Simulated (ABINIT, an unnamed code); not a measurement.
# K2NaInF6 (Fm-3m): G0W0 with ABINIT, start to end, part 3 of 3

Wanted: ground state, empty states, screening and self-energy for K2NaInF6 (Fm-3m).

ABINIT 10.8.3; PBEsol and many-body steps on it, plane waves. Known limits of the many-body steps: not at the basis limit; no spin-orbit coupling; coarse k mesh.

So far. Step 4 (Empty states on the mesh, 2×2×2 mesh, 473 bands): On this mesh the gap is 5.132 eV. Step 5 (Screening, 2×2×2 mesh, 431 bands, screening to 217.7 eV): Local fields lower ε∞ by 9 %. On a Γ-centred mesh this coarse the value itself is usually too large, while a short band sum pulls it down.

### Step 6. Self-energy, 2×2×2 mesh, 431 bands, screening to 217.7 eV

The self-energy is evaluated for the states that the input lists, and the levels follow from it, in one-shot runs by the linearised quasiparticle equation.

This step: G0W0 on PBEsol, plane waves, norm-conserving pseudopotentials.

Contents of run.abi:

```
acell 3*1.0 Angstrom
rprim 
  0.000000000000 4.365792000000 4.365792000000
  4.365792000000 0.000000000000 4.365792000000
  4.365792000000 4.365792000000 0.000000000000
ntypat 4
znucl 19 11 49 9
natom 10
typat 1 1 2 3 4 4 4 4 4 4
xred 
  0.750000000000 0.750000000000 0.750000000000
  0.250000000000 0.250000000000 0.250000000000
  0.500000000000 0.500000000000 0.500000000000
  0.000000000000 0.000000000000 0.000000000000
  0.759484000000 0.240516000000 0.240516000000
  0.240516000000 0.240516000000 0.759484000000
  0.240516000000 0.759484000000 0.759484000000
  0.240516000000 0.759484000000 0.240516000000
  0.759484000000 0.240516000000 0.759484000000
  0.759484000000 0.759484000000 0.240516000000
pp_dirpath "pseudos"
pseudos "K.upf, Na.upf, In.upf, F.upf"
ecut 38
ngkpt 2 2 2
nshiftk 1
shiftk 0 0 0
kptopt 1
chksymbreak 0
istwfk *1
occopt 1
irdwfk 1
optdriver 4
nband 431
gwcalctyp 0
ecutsigx 38
symsigma 1
nkptgw 1
kptgw 
  0.0000000000 0.0000000000 0.0000000000
bdgw 
  43 49
ecuteps 8
irdscr 1
ppmodel 1
indata_prefix "in"
outdata_prefix "out"
tmpdata_prefix "tmp"
```

On the command line:

```sh
$ OMP_NUM_THREADS=1 mpirun -n 8 abinit run.abi > log
```

Numbers of over 12 decimals in the logs are rounded to 6 here.

Log:

```text
.Version 10.8.3 of ABINIT. v10.8.2 released Aug 2026.

 Symmetries : space group Fm -3 m (#225); Bravais cF (face-center cubic)
[... echo of the input left out ...]
== DATASET  1 ==================================================================
-   mpi_nproc: 8, omp_nthreads: 1 (-1 if OMP is not activated)

--- !DatasetInfo
iteration_state: {dtset: 1, }
dimensions: {natom: 10, nkpt: 3, mband: 431, nsppol: 1, nspinor: 1, nspden: 1, mpw: 12627, }
cutoff_energies: {ecut:  38.0, pawecutdg:  -1.0, }
electrons: {nelect:   9.00000000E+01, charge:   0.00000000E+00, occopt:   1.00000000E+00, tsmear:   1.00000000E-02, }

 SIGMA: Calculation of the GW corrections

 Based on a program developped by R.W. Godby, V. Olevano, G. Onida, and L. Reining.
 Incorporated in ABINIT by V. Olevano, G.-M. Rignanese, and M. Torrent.
.Using double precision arithmetic ; gwpc =  8

[... cell and pseudopotentials left out ...]
--------------------------------------------------------------------------------

 ==== K-mesh for the wavefunctions ====
 Number of points in the irreducible wedge :     3
[... list of points left out ...]
 Together with 48 symmetry operations and time-reversal symmetry
 yields     8 points in the full Brillouin Zone.

 ==== Q-mesh for screening function ====
 Number of points in the irreducible wedge :     3
[... list of points left out ...]
 Together with 48 symmetry operations and time-reversal symmetry
 yields     8 points in the full Brillouin Zone.

 vcoul_init : cutoff-mode = AUXILIARY_FUNCTION
 q-points for optical limit:   1
     1)      0.000010    0.000020    0.000030
 setmesh: FFT mesh size selected  =    72x   72x   72
          total number of points  =       373248

 Number of electrons calculated from density =   90.0000; Expected =   90.0000
 average of density, n =  0.080136
 r_s =    1.4389
 omega_plasma =   27.3067 [eV]

 === KS Band Gaps ===
  >>>> For spin  1
   Minimum direct gap =   5.1322 [eV], located at k-point      :   0.0000  0.0000  0.0000
   Fundamental gap    =   5.1322 [eV], Top of valence bands at :   0.0000  0.0000  0.0000
                                       Bottom of conduction at :   0.0000  0.0000  0.0000
 SIGMA fundamental parameters:
 PLASMON POLE MODEL  1
 number of plane-waves for SigmaX                12627
 number of plane-waves for SigmaC and W           1243
 number of plane-waves for wavefunctions         12627
 number of bands                                   431
 number of independent spin polarizations            1
 number of spinorial components                      1
 number of k-points in IBZ                           3
 number of q-points in IBZ                           3
 number of symmetry operations                      48
 number of k-points in BZ                            8
 number of q-points in BZ                            8
 number of frequencies for dSigma/dE                 9
 frequency step for dSigma/dE [eV]                0.25
 number of omega for Sigma on real axis              0
 max omega for Sigma on real axis  [eV]           0.00
 zcut for avoiding poles [eV]                     0.10

 EPSILON^-1 parameters (SCR file):
 dimension of the eps^-1 matrix on file           1243
 dimension of the eps^-1 matrix used              1243
 number of plane-waves for wavefunctions         12627
 number of bands                                   431
 number of q-points in IBZ                           3
 number of frequencies                               2
 number of real frequencies                          1
 number of imag frequencies                          1

 matrix elements of self-energy operator (all in [eV])

 Perturbative Calculation

--- !SelfEnergy_ee
iteration_state: {dtset: 1, }
kpoint     : [   0.000,    0.000,    0.000, ]
spin       : 1
KS_gap     :    5.132
QP_gap     :    8.874
Delta_QP_KS:    3.742
data: !SigmaeeData |
     Band     E0 <VxcDFT>   SigX SigC(E0)      Z dSigC/dE  Sig(E)    E-E0       E
       43  -0.693 -22.294 -29.769   5.032   0.806  -0.241 -24.263  -1.969  -2.662
       44  -0.693 -22.294 -29.769   5.032   0.806  -0.241 -24.263  -1.969  -2.662
       45  -0.693 -22.294 -29.769   5.032   0.806  -0.241 -24.263  -1.969  -2.662
       46   4.439 -12.502  -8.051  -2.442   0.883  -0.133 -10.729   1.773   6.212
       47   8.677 -10.689  -5.399  -2.865   0.890  -0.123  -8.531   2.158  10.835
       48   8.677 -10.689  -5.399  -2.865   0.890  -0.123  -8.531   2.158  10.835
       49   8.677 -10.689  -5.399  -2.865   0.890  -0.123  -8.531   2.158  10.835

== END DATASET(S) ==============================================================
================================================================================

 -outvars: echo values of variables after computation  --------
           etotal      0.0000000000E+00
            nband         431
             nkpt           3
          spgroup         225
 [... the other variables as echoed above ...]

 Calculation completed.
```

This step gave:

| Quantity | Value |
| --- | --- |
| G0W0 gap on the points computed | 8.874 eV |
| starting gap on the mesh | 5.132 eV |
| k of the valence top | 0, 0, 0 |
| k of the conduction bottom | 0, 0, 0 |
| Z at the valence top | 0.806 |
| Z at the conduction bottom | 0.883 |
| least direct G0W0 gap on the computed points | 8.874 eV |

The gap on the mesh goes from 5.13 eV to 8.87 eV, a correction of +3.74 eV.

Limits: finite bands, cutoff and mesh; no spin-orbit coupling; coarse k mesh. v1 is the top filled band, c1 the lowest empty one. Levels before and after the correction, in eV, zero at the valence-band top of each column:

|  | conduction bottom | valence top |
| --- | --- | --- |
| Kohn-Sham | 5.13 | 0.00 |
| G0W0 | 8.87 | 0.00 |

|  | level | energy (eV) |
| --- | --- | --- |
| Kohn-Sham | Γ v3-v1 | 0.000 |
| Kohn-Sham | Γ c1 | 5.132 |
| Kohn-Sham | Γ c2-c4 | 9.371 |
| G0W0 | Γ v3-v1 | 0.000 |
| G0W0 | Γ c1 | 8.874 |
| G0W0 | Γ c2-c4 | 13.497 |

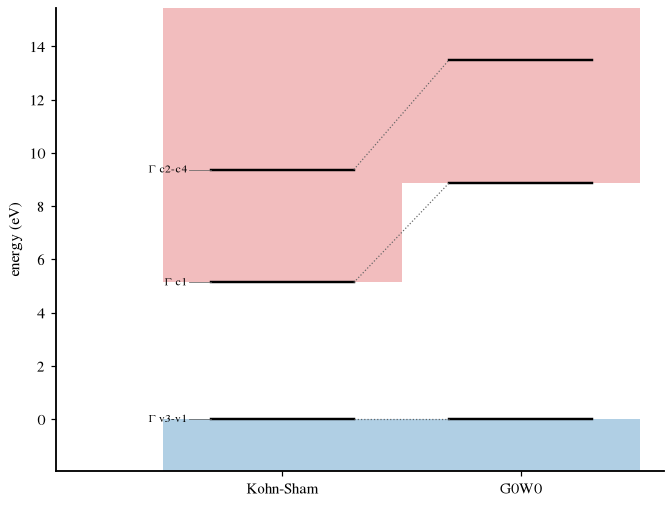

Levels before and after the correction. Shaded: valence and conduction bands.

### Step 8. Summary of results

```
PBEsol gap           : 5.13 eV, direct
G0W0 gap on the mesh : 8.87 eV
GW settings          : 2×2×2 mesh, 431 bands, screening to 217.7 eV, Godby-Needs plasmon pole
known limits         : not at the basis limit; no spin-orbit coupling; coarse k mesh
```

**Reading.** G0W0 moves the gap on the mesh from 5.13 eV to 8.87 eV (+3.74 eV), with Z of 0.81 and 0.88 at the edges. Local fields lower the RPA ε∞ on this mesh from 2.19 to 1.99; a Γ-centred mesh this coarse tends to raise both, most where the direct gap is narrow, while a short band sum lowers them. Only 1 of the mesh's irreducible points was corrected, so a valley elsewhere could overtake. The dearest step here is «empty states on the mesh». Bands and cutoff are finite, so the gap is not at the basis limit. The miss can reach some tenths of an eV and take either sign; the mesh is an error of its own. In the G0W0 run levels were corrected at 1 k point alone, so a gap called «on the mesh» is the least over those, and an edge elsewhere would be missed. The 2×2×2 mesh is coarse for this cell, which bears on the long-range parts of exchange and screening. The many-body steps are scalar-relativistic: spin-orbit coupling is not in them.

[Paths, hosts, dates, memory and timing lines, banners, echoed tables and standing remarks are left out of the program output.]

[Logs are printed without paths, hosts, clocks, repeated set-up lines and the standing remarks that a program may print on its own settings, such as how far it seeks lower states.]

[Runs of the session that timed out or met a known fault of the program may be left out.]

[Hosts, paths, dates, database ids (printed as entryN), source tags and the programs' standing remarks are cut or masked in the printed files.]

[G0W0 gaps are taken among the corrected bands and points alone; a level outside them can change the order at an edge.]

[Where the unnamed code stands beside ABINIT at settings called matched, ABINIT's density can come from a denser mesh and the files from another edition; pairs whose starting gaps differed by over 0.03 eV were left out, so agreement reads better than it is.]
